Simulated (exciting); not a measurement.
# The O K absorption edge of Mg₃ZnO₄ from the Bethe–Salpeter equation

Mg₃ZnO₄, cubic, space group Pm3̄m (No. 221), a = 4.280 Å. The absorbing O atom has two Zn at 2.14 Å and four Mg at 2.14 Å as nearest neighbours. The all-electron program exciting solved the Bethe–Salpeter equation for the O K edge on LDA bands, with 28 empty bands on 4 × 4 × 4 k-points and a Lorentzian half width of 0.45 eV. One curve leaves out the interaction between the excited electron and the core hole.

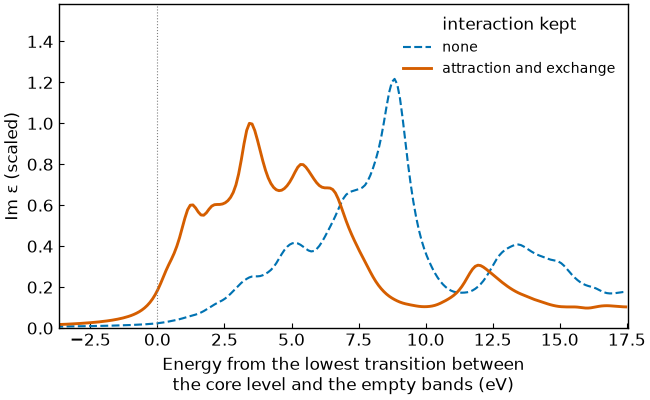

In the range drawn the curve without any interaction is highest at 8.8 eV, the one with the full interaction at 3.5 eV. Of the absorption drawn, the part below 3 eV rises from 5 to 26 %: the attraction between the electron and the hole moves weight down. The first bright line lies 0.4 eV above the plot's zero but 0.2 eV below the lowest transition that this mesh of k-points holds: the core hole attracts the electron, but whether it binds it this run doesn't tell. On 64 k-points such energies aren't converged. Small wiggles at higher energy come partly from the coarse mesh. The crystal has two inequivalent O sites; this is one of them. The run says nothing on whether this crystal structure is the stable one.

Values given without a source come from calculations.

What the underlying runs cost (exciting, LDA, LAPW, Mg3ZnO4, 8 atoms), on shared hosts:

| run | k-mesh | empty bands | hardware | wall time |
| --- | --- | --- | --- | --- |
| SCF | 3×3×3 | – | 4 MPI ranks of Intel Xeon at 2.70GHz | 50 s |
| core-level BSE, from stored matrix elements | 4×4×4 | 28 | 4 MPI ranks of Intel Xeon at 2.70GHz | 20 min |
| independent-particle core spectrum, from stored matrix elements | 4×4×4 | 28 | 4 threads of Intel Xeon at 2.70GHz | 3 s |

Each time is that of one step. Some steps read the files of earlier runs, which need not all be listed here.
